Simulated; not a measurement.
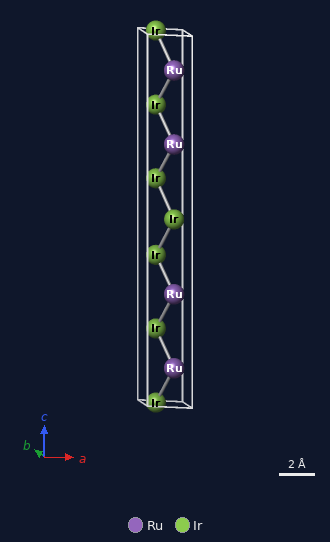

Fig. 1: The structure (ball-and-stick view of the cell of the calculation, seen slightly off an axis). An atom can appear more than once, as a periodic image. Near neighbours in the periodic cell (some may lie outside the picture): Ru has 6 Ir at 2.67 to 2.70 Å and 6 Ru at 2.74 Å; Ir has 6 Ir at 2.74 Å and 6 Ru at 2.69 to 2.70 Å; Ir has 9 Ir at 2.74 to 2.75 Å and 3 Ru at 2.67 Å; Ir has 12 Ir at 2.74 to 2.75 Å.

**Band-structure calculation of Ir3Ru2**

Ir3Ru2 (P-6m2, 10 atoms in the cell), computed with DFT PBE, scalar-relativistic, plane waves, PAW, no spin polarisation.

The structure was made by a generator, so it may or may not be a known phase. Figures and captions count atoms from 1; the log counts them from 0 in places.

Log:
```
scf.n_extra_bands = 25 over 83 filled bands (N_el = 166.0): the run solves 108 bands
Engine: dft, aarch64-unknown-linux-gnu
Pseudopotentials: kind: paw
Pseudopotential: Ru, paw, valence charge 16, recommended cutoff 420 eV (normal), Ru.paw
Pseudopotential: Ir, paw, valence charge 17, recommended cutoff 420 eV (normal), Ir.paw
Functional definition: PBE
  parameter kappa = 0.804
  parameter beta = 0.06672455060314922
  exchange = pbe_x(kappa = kappa, mu = beta*pi^2/3)
  correlation = pbe_c(beta = beta)
Crystal: 10 atoms, lattice volume = 142.213 Å³
Basis set: ecut = 420 eV, 2791 PW (Γ), exchange–correlation on 40×40×300 points (8 copies of the dense FFT grid, shifted against one another)
Bands: 108, of which v1, the nominal top of the filled ones, is band 83 counted from 1 (82 counted from 0)
Symmetry: 12 space group operations
Space group: P-6m2 (ITA 187), of the structure as read, at distance tolerance 5.2e-5 Å
k-points: 74 of 648 (time reversal used)
Non-local potential: Ru, projectors of the file, l = 0: 3, l = 1: 2, l = 2: 2, l = 3: 1
Non-local potential: Ir, projectors of the file, l = 0: 3, l = 1: 2, l = 2: 2, l = 3: 1
PAW form: soft (Blöchl's): semilocal exchange-correlation on the pseudo side does not see the compensation charge
PAW one-centre angular grid: Ru, 590 points (default); XC on 64 Gauss nodes
PAW one-centre angular grid: Ir, 590 points (default); XC on 64 Gauss nodes
Initial density: superposition of atomic densities (neutral atoms: chi_scale 0, normalization atom), corrected by the library's trained network
Initial wavefunctions: pseudopotential atomic-orbital guess
Functional: x = pbe(κ = 0.804, μ = 0.2195149727645171), c = pbe(β = 0.06672455060314922)
SCF iter   1: F=—  HF=-95126.748449 eV  |F-HF|=—  |Δ(HF+E_count)|=         —  Δρ=8.67e-3  dr2=5.24e-1  ethr=1.77e-3  ⟨swp⟩=5.1  Hψ=26000  notcnv=0  defer=343
preconditioner: auto → Kerker (q_TF=auto, 2.800 Å⁻¹)  [metal: Δε(μ)=0.005 eV  Ē_g=8.620 eV  σ=0.100 eV  W_gap=0.03  n_scr=60 (ndim 8)  ℏωp=28.9 eV  f_vac=0.000  D(μ)=11.37/eV (n_scr^D=140)]
SCF iter   2: F=—  HF=-95126.763545 eV  |F-HF|=—  |Δ(HF+E_count)|=   1.51e-2  Δρ=5.00e-3  dr2=1.93e-1  ethr=3.16e-4  ⟨swp⟩=1.0  Hψ=9250  notcnv=0  defer=404
SCF iter   3: F=—  HF=-95126.768970 eV  |F-HF|=—  |Δ(HF+E_count)|=   5.43e-3  Δρ=4.99e-4  dr2=4.07e-3  ethr=1.16e-4  ⟨swp⟩=1.0  Hψ=6947  notcnv=0  defer=404
SCF iter   4: F=—  HF=-95126.768925 eV  |F-HF|=—  |Δ(HF+E_count)|=   4.44e-5  Δρ=1.66e-4  dr2=1.13e-3  ethr=2.45e-6  ⟨swp⟩=1.0  Hψ=6947  notcnv=0  defer=404
SCF iter   5: F=—  HF=-95126.768918 eV  |F-HF|=—  |Δ(HF+E_count)|=   7.27e-6  Δρ=9.00e-5  dr2=2.83e-5  ethr=6.83e-7  ⟨swp⟩=1.0  Hψ=6947  notcnv=0  defer=404
SCF iter   6: F=—  HF=-95126.768952 eV  |F-HF|=—  |Δ(HF+E_count)|=   3.37e-5  Δρ=2.01e-5  dr2=9.23e-6  ethr=1.70e-8  ⟨swp⟩=2.1  Hψ=9042  notcnv=0  defer=404
SCF iter   7: F=—  HF=-95126.768952 eV  |F-HF|=—  |Δ(HF+E_count)|=   6.42e-8  Δρ=4.59e-6  dr2=1.89e-7  ethr=5.56e-9  ⟨swp⟩=1.0  Hψ=6987  notcnv=0  defer=404
SCF iter   8: F=-95126.768952 eV  HF=-95126.768952 eV  |F-HF|=7.20e-9  |Δ(HF+E_count)|=   7.48e-9  Δρ=1.13e-6  dr2=8.25e-9  ethr=6.02e-11  ⟨swp⟩=12.7  Hψ=49373  notcnv=0
SCF 1 converged in 8 iterations: F = -95126.768952 eV  dr2 = 8.25e-9
  greatest PAW one-centre occupation: 1.000 electrons in one spin orbital (limit 2), on the Ir atom at site 8 (counted from 0), in its partial waves of l = 0
NSCF: frozen V_eff on 129 k-points
NSCF: frozen V_eff on 104 k-points
SCF converged after 8 iterations
Free energy (F): -95126.768952 eV
Harris-Foulkes:  -95126.768952 eV  (|F-HF|=7.20e-9)
Internal energy: -95126.713097 eV  (E = F + TS)
E sigma→0 (E₀):  -95126.741025 eV
Entropy (-TS):   -0.055854 eV (-5.585 meV/atom)
Fermi energy:    24.413437 eV
--- Per-component energies (eV) ---
  E_band       = -804.863228
  E_kinetic    = 5787.633941
  E_local      = -11661.270057  (includes V_loc(G=0)·N_el)
  E_nonlocal   = 1807.689353
  E_hartree    = 4146.658475
  E_xc         = -2368.575126
  E_vxc        = -2755.625589  (∫ρ·V_xc dr)
  E_paw        = -69182.557865  (= ΣΔE_a)
  E_vpaw       = -2276.608375  (= ΣTr[D̂ρ^β])
  E_aug_tail   = -0.000297  (compensation charges beyond the density's cutoff)
  E_ewald      = -23656.291522
  E_smearing   = -0.055854  (= −TS)
  E_closure    = -0.000000  (closes the sum)
  Σ components = -95126.768952   (vs F -95126.768952, Δ=0.00e0)
--- Forces (eV/Å), atoms counted from 1 ---
  atom   1  Ru     0.00000000     0.00000000    -0.00068033
  atom   2  Ru     0.00000000     0.00000000    -0.00281324
  atom   3  Ru     0.00000000     0.00000000     0.00281324
  atom   4  Ru     0.00000000     0.00000000     0.00068033
  atom   5  Ir    -0.00000000     0.00000000     0.00000000
  atom   6  Ir    -0.00000000    -0.00000000    -0.00013409
  atom   7  Ir     0.00000000    -0.00000000     0.00060622
  atom   8  Ir     0.00000000    -0.00000000    -0.00060622
  atom   9  Ir    -0.00000000    -0.00000000     0.00013409
  atom  10  Ir     0.00000000     0.00000000     0.00000000
  max |Σ_I F_I| component: 3.70e-17 eV/Å
--- Stress (GPa, compression-positive) ---
        0.024631       0.000000       0.000000
        0.000000       0.024631       0.000000
        0.000000       0.000000       0.017900
  P = ⅓ Tr σ = 0.0224 GPa (0.224 kbar)
--- Band table (eV; the first three rows and the last of 74) ---
  k-point 0: bands = ["-68.4985", "-68.4985", "-68.4874", "-68.4849", "-68.4709", "-68.3354", "-48.8514", "-48.8514", "-48.8015", "-48.8011", "-25.5766", "-25.4137", "-25.4116", "-25.3978", "-25.3682", "-25.0814", "-25.0814", "-25.0814", "-25.0814", "-25.0769", "-25.0769", "-25.0688", "-25.0688", "-25.0631", "-25.0586", "-25.0586", "-24.9256", "-24.9256", "-18.9135", "-18.9128", "-18.8536", "-18.8315", "-18.4426", "-18.4426", "-18.4425", "-18.4425", "-18.4011", "-18.4011", "-18.4007", "-18.4007", "13.9963", "14.7040", "14.8453", "15.5764", "15.5806", "16.4244", "17.5249", "17.6136", "17.7943", "17.9782", "20.2820", "20.5104", "20.5892", "20.5892", "20.6145", "20.6145", "20.6958", "20.6958", "20.7429", "20.7429", "20.7907", "20.8628", "20.8628", "21.0094", "21.0094", "21.1210", "21.2429", "21.3500", "21.3590", "21.3927", "21.3927", "21.6017", "21.6017", "21.7434", "21.7434", "22.0147", "22.0147", "22.3228", "22.3228", "22.8745", "22.8745", "22.9074", "22.9074", "22.9789", "23.1633", "23.8261", "23.8261", "23.8296", "23.8296", "24.4544", "24.5344", "24.5344", "24.7127", "24.7127", "24.9185", "24.9185", "25.0098", "25.0098", "25.0365", "25.0365", "32.4738", "34.3571", "34.8060", "37.5792", "37.6570", "37.8253", "37.8484", "37.8939"]
  k-point 1: bands = ["-68.4985", "-68.4985", "-68.4874", "-68.4849", "-68.4709", "-68.3354", "-48.8514", "-48.8514", "-48.8015", "-48.8011", "-25.5766", "-25.4150", "-25.4097", "-25.3984", "-25.3682", "-25.0814", "-25.0814", "-25.0814", "-25.0814", "-25.0769", "-25.0769", "-25.0688", "-25.0688", "-25.0631", "-25.0586", "-25.0586", "-24.9256", "-24.9256", "-18.9134", "-18.9128", "-18.8536", "-18.8315", "-18.4425", "-18.4425", "-18.4425", "-18.4425", "-18.4011", "-18.4011", "-18.4006", "-18.4006", "14.0007", "14.6064", "15.0999", "15.2258", "15.7810", "16.4148", "17.5231", "17.6174", "17.7907", "17.9808", "20.3246", "20.3745", "20.5957", "20.5957", "20.6110", "20.6110", "20.6740", "20.6740", "20.7743", "20.7743", "20.8522", "20.8522", "20.8675", "21.0035", "21.0035", "21.0301", "21.2119", "21.2890", "21.4299", "21.4299", "21.5283", "21.5283", "21.8178", "21.8178", "21.9552", "21.9552", "22.0147", "22.0670", "22.4999", "22.4999", "22.5193", "22.5193", "23.3484", "23.3484", "23.3578", "23.3578", "23.9016", "24.1634", "24.1874", "24.1874", "24.3435", "24.3435", "24.7938", "24.7938", "24.9118", "24.9118", "24.9956", "24.9956", "25.0399", "25.0399", "32.7435", "33.4805", "36.2268", "36.4630", "37.6165", "37.6325", "37.8808", "38.0545"]
  k-point 2: bands = ["-68.4973", "-68.4973", "-68.4862", "-68.4838", "-68.4698", "-68.3343", "-48.8487", "-48.8487", "-48.7987", "-48.7984", "-25.5715", "-25.4114", "-25.4091", "-25.3966", "-25.3660", "-25.0985", "-25.0984", "-25.0973", "-25.0937", "-25.0855", "-25.0855", "-25.0814", "-25.0756", "-25.0729", "-25.0627", "-25.0521", "-24.9415", "-24.9293", "-18.9107", "-18.9101", "-18.8508", "-18.8295", "-18.4627", "-18.4627", "-18.4473", "-18.4473", "-18.4211", "-18.4209", "-18.4059", "-18.4054", "14.1140", "14.8217", "14.9620", "15.6919", "15.6957", "16.5395", "17.6136", "17.7043", "17.8863", "18.0717", "20.2363", "20.3346", "20.4500", "20.5587", "20.6323", "20.6564", "20.6734", "20.6980", "20.7021", "20.7305", "20.7826", "20.8281", "20.9533", "20.9568", "20.9659", "21.0931", "21.1444", "21.2552", "21.4272", "21.4550", "21.5760", "21.5826", "21.6597", "21.6682", "21.8020", "21.9584", "22.0906", "22.1957", "22.2522", "22.6930", "22.7456", "22.8383", "22.8753", "22.9176", "22.9924", "23.6254", "23.8048", "23.8086", "23.8536", "23.8710", "24.5382", "24.6893", "24.7096", "24.8174", "24.9461", "25.0386", "25.0753", "25.3537", "25.4392", "25.9936", "32.4628", "34.3646", "34.8079", "37.7276", "37.8072", "37.9225", "38.0305", "38.0670"]
  k-point 73: bands = ["-68.4551", "-68.4551", "-68.4416", "-68.4416", "-68.4276", "-68.2945", "-48.7495", "-48.7495", "-48.6993", "-48.6993", "-25.5095", "-25.4808", "-25.4701", "-25.4700", "-25.4636", "-25.4635", "-25.4556", "-25.4537", "-25.4509", "-25.4462", "-25.4406", "-25.3205", "-25.3200", "-25.3132", "-25.2855", "-25.2801", "-25.1774", "-25.1040", "-18.8972", "-18.8972", "-18.8968", "-18.8968", "-18.8590", "-18.8564", "-18.8539", "-18.8512", "-18.8162", "-18.8162", "-18.7520", "-18.7447", "18.0997", "18.2705", "18.5512", "18.6552", "18.7247", "18.7677", "18.9026", "18.9095", "18.9346", "19.0166", "19.0448", "19.1104", "19.1829", "19.3416", "19.4132", "19.4895", "19.6807", "19.8245", "19.8529", "19.8770", "20.3305", "20.4490", "20.4544", "20.4659", "20.4845", "20.8665", "20.9079", "21.2741", "21.3423", "21.4277", "22.0017", "22.3648", "22.5391", "22.6273", "22.7123", "22.7643", "23.4568", "23.6102", "24.5527", "24.6527", "24.8133", "24.8149", "24.8457", "24.8805", "24.8837", "24.9000", "24.9804", "24.9914", "25.0699", "25.1476", "29.0376", "29.1072", "29.5960", "30.0412", "30.0943", "30.8394", "30.9051", "30.9383", "31.2806", "31.3119", "31.7920", "31.8472", "32.1255", "32.4969", "32.5473", "34.1666", "34.3300", "34.3439"]
--- Löwdin populations: 10 sites ---
  site symbol       q [e]
     0     Ru     16.0079
     1     Ru     15.9994
     2     Ru     15.9994
     3     Ru     16.0079
     4     Ir     16.6995
     5     Ir     16.6959
     6     Ir     16.7417
     7     Ir     16.7417
     8     Ir     16.6959
     9     Ir     16.8234
  spilling = 0.009563 (of n_electrons = 166.000000)
--- Bader charges: 10 sites ---
  site symbol  charge [e]  shift [e]
     0     Ru      0.1898     0.0003
     1     Ru      0.2059     0.0004
     2     Ru      0.2059     0.0004
     3     Ru      0.1898     0.0003
     4     Ir     -0.1920     0.0003
     5     Ir     -0.1907     0.0003
     6     Ir     -0.0942     0.0002
     7     Ir     -0.0942     0.0002
     8     Ir     -0.1908     0.0003
     9     Ir     -0.0295     0.0000
  estimated error of the sums over rays = 7.1e-4 e
```

File bader_charges.tsv:
```
# site	symbol	x_ang	y_ang	z_ang	partial_charge_e	electrons	volume_ang3	relative_density_drop	shared_charge_e	partial_wave_shift_e
# quadrature_error_electrons = 7.1e-4
0	Ru	1.3699	0.7909	2.1830	0.18977	43.81023	13.33	-	0.18977	0.00032
1	Ru	1.3699	0.7909	6.5338	0.20589	43.79411	13.21	-	0.20589	0.00041
2	Ru	1.3699	0.7909	15.3418	0.20591	43.79409	13.21	-	0.20591	0.00041
3	Ru	1.3699	0.7909	19.6926	0.18976	43.81024	13.33	-	0.18976	0.00032
4	Ir	0.0000	1.5818	0.0000	-0.19201	77.19201	15.03	-	-0.19201	0.00030
5	Ir	0.0000	1.5818	4.3574	-0.19074	77.19074	14.98	-	-0.19074	0.00034
6	Ir	0.0000	1.5818	8.6882	-0.09417	77.09417	14.73	-	-0.09417	0.00024
7	Ir	0.0000	1.5818	13.1874	-0.09418	77.09418	14.73	-	-0.09418	0.00024
8	Ir	0.0000	1.5818	17.5182	-0.19076	77.19076	14.98	-	-0.19076	0.00034
9	Ir	1.3699	0.7909	10.9378	-0.02946	77.02946	14.68	-	-0.02946	0.00000
```

File populations.tsv:
```
# site	symbol	l	j	q
# orbitals = lowdin
# n_electrons = 166.000000
# spilling = 0.009563
0	Ru	0_4S	-	1.966917
0	Ru	0_5S	-	0.840122
0	Ru	1_4P	-	5.995692
0	Ru	2_4D	-	7.205131
1	Ru	0_4S	-	1.966560
1	Ru	0_5S	-	0.839813
1	Ru	1_4P	-	5.995698
1	Ru	2_4D	-	7.197331
2	Ru	0_4S	-	1.966560
2	Ru	0_5S	-	0.839813
2	Ru	1_4P	-	5.995698
2	Ru	2_4D	-	7.197331
3	Ru	0_4S	-	1.966917
3	Ru	0_5S	-	0.840122
3	Ru	1_4P	-	5.995692
3	Ru	2_4D	-	7.205131
4	Ir	0_5S	-	1.984746
4	Ir	0_6S	-	0.924420
4	Ir	1_5P	-	5.995951
4	Ir	2_5D	-	7.794382
5	Ir	0_5S	-	1.984578
5	Ir	0_6S	-	0.924776
5	Ir	1_5P	-	5.995931
5	Ir	2_5D	-	7.790579
6	Ir	0_5S	-	1.987147
6	Ir	0_6S	-	0.944113
6	Ir	1_5P	-	5.996348
6	Ir	2_5D	-	7.814077
7	Ir	0_5S	-	1.987147
7	Ir	0_6S	-	0.944113
7	Ir	1_5P	-	5.996348
7	Ir	2_5D	-	7.814077
8	Ir	0_5S	-	1.984578
8	Ir	0_6S	-	0.924776
8	Ir	1_5P	-	5.995931
8	Ir	2_5D	-	7.790579
9	Ir	0_5S	-	1.990002
9	Ir	0_6S	-	0.973783
9	Ir	1_5P	-	5.997091
9	Ir	2_5D	-	7.862501
```

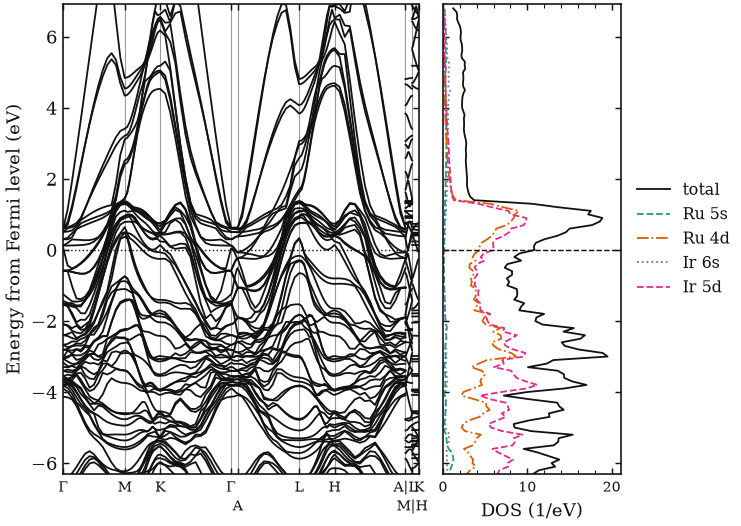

Fig. 2: Band structure along Γ–M–K–Γ–A–L–H–A|L–M|H–K and density of states (projected on Löwdin-orthogonalised atomic shells), with energies from the Fermi level. Bands cross the Fermi level: a metal at this level of theory.

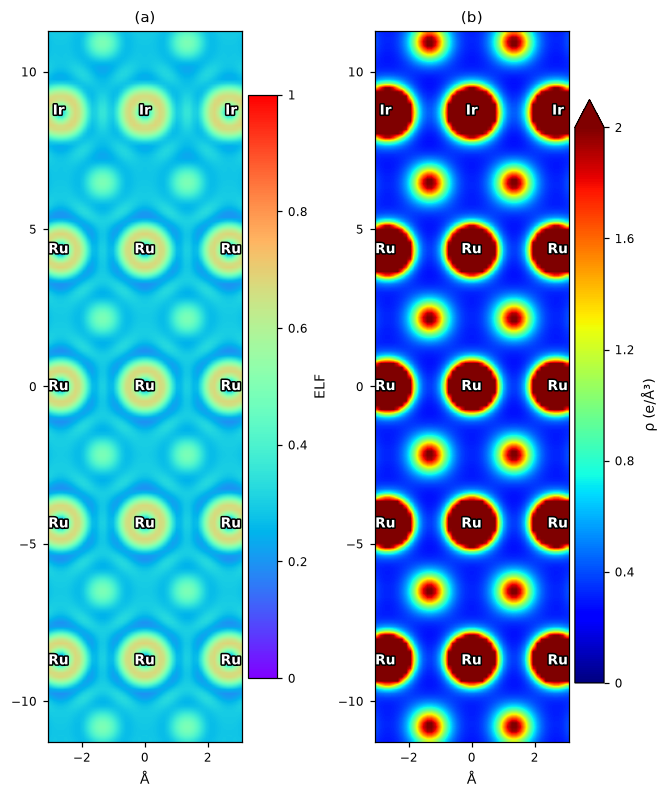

Fig. 3: (a) electron localisation function; (b) valence electron density on the (100) plane of the conventional cell. Atoms in the plane: Ru and Ir. Ru–Ru (2.74 Å): the density is about 0.37 e/Å³ at the midpoint; the ELF is about 0.30 at the midpoint; no localised pair between them. Away from the nuclei the density in this plane falls to 0.28 e/Å³ at its lowest. The strong features right at Ru and Ir lie inside the PAW spheres (semicore, d or f shells) and say nothing about bonding. The fields are those of the smooth PAW valence density.

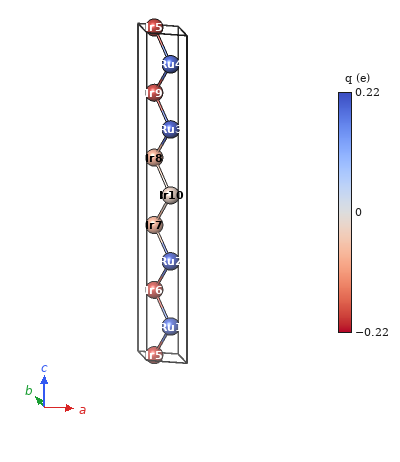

Fig. 4: Bader charges, as the colour of each atom (ball-and-stick view of the cell of the calculation, seen slightly off an axis; atoms are numbered from 1 in the order of the input). By element: Ru +0.19 to +0.21 and Ir −0.19 to −0.03 e.

The run was set up as follows.

Input file:
```yaml
crystal:
  lattice:
    - [2.7398362773, 0.0, 0.0]
    - [-1.3699181386, 2.3727678183, 0.0]
    - [0.0, 0.0, 21.8756200206]
  atoms:
    - { symbol: Ru, position: [0.6666666667, 0.3333333333, 0.0997925489] }
    - { symbol: Ru, position: [0.6666666667, 0.3333333333, 0.2986785103] }
    - { symbol: Ru, position: [0.6666666667, 0.3333333333, 0.7013214897] }
    - { symbol: Ru, position: [0.6666666667, 0.3333333333, 0.9002074511] }
    - { symbol: Ir, position: [0.3333333333, 0.6666666667, 0.0] }
    - { symbol: Ir, position: [0.3333333333, 0.6666666667, 0.1991902396] }
    - { symbol: Ir, position: [0.3333333333, 0.6666666667, 0.3971625349] }
    - { symbol: Ir, position: [0.3333333333, 0.6666666667, 0.6028374651] }
    - { symbol: Ir, position: [0.3333333333, 0.6666666667, 0.8008097604] }
    - { symbol: Ir, position: [0.6666666667, 0.3333333333, 0.5] }
basis:
  ecutwfc: 420
kpoints:
  mp_grid: { grid: [18, 18, 2] }
  band_path:
    path:
      - [[0.0, 0.0, 0.0], [0.5, 0.0, 0.0], [0.33333333, 0.33333333, 0.0], [0.0, 0.0, 0.0], [0.0, 0.0, 0.5], [0.5, 0.0, 0.5], [0.33333333, 0.33333333, 0.5], [0.0, 0.0, 0.5]]
      - [[0.5, 0.0, 0.5], [0.5, 0.0, 0.0]]
      - [[0.33333333, 0.33333333, 0.5], [0.33333333, 0.33333333, 0.0]]
    npoints: 14
hamiltonian:
  xc: pbe
scf:
  occupations: { method: gaussian, width: 0.1 }
  n_extra_bands: 25
output:
  forces: true
  stress: true
  eigenvalues: true
  populations: true
  dos: { projected: true, de: 0.02, nscf_kmesh: { grid: [22, 22, 3] } }
  bader: true
  write_density: true
  write_potential: true
  elf: true
  volumetric_format: npy
```

Launched with:
```bash
dft run input.yaml --threads 4 --pin off --max-ram 8192MiB --backend cpu --events-out ev --progress --plain --runs-dir out
```

Results in brief:

| quantity | value |
| --- | --- |
| outcome | converged |
| space group (tolerance 0.01 Å) | P-6m2 (187) |
| electrons treated | 166 |
| free energy | −95126.7690 eV |
| Fermi energy | 24.413 eV |
| gap on the k-point mesh | none (metallic) |
| pressure | 0.02 GPa |
| largest force (length of the vector) | 0.003 eV/Å |
| hardware | 4 threads of Arm Neoverse V2, 24 GiB of memory available, shared host |
| wall time | 2.1 min (CPU time 8.4 min) |
| peak memory | 1.6 GiB |

Remarks:

Spin–orbit coupling is left out, which matters for Ir.
